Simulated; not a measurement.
# Infrared lines of Co₃O₄

Co₃O₄, cubic, space group Fd3̄m (No. 227); a = 8.047 Å. The modes were computed with PBEsol+U by linear response, at the computed lattice constants. Each line is drawn with a width of 8 cm⁻¹, chosen for the plot; the lines are those of transverse modes, and the longitudinal ones of polar modes lie higher.

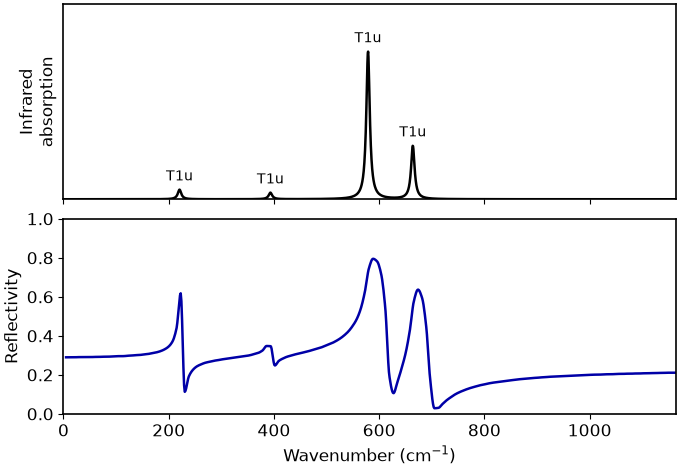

**At which wavenumber is the strongest infrared line?** 578.9 cm⁻¹.

**How many lines does the infrared spectrum show, counting those above 3 % of the strongest?** Four, although there are 39 optical modes at the zone centre.

The reflectivity treats each mode as an oscillator whose damping is assumed to be 2 % of its frequency.

The run is spin-polarised and ferromagnetic; other magnetic orders weren't compared here.

Run time: 2.5 min on 1 × NVIDIA GB200 (shared by up to 2 runs) with 16 threads of Arm Neoverse V2, shared host (DFPT phonons, PBEsol+U, spin-polarised, Co3O4, 14 atoms, k-mesh 8×8×8, cutoff 420 eV).
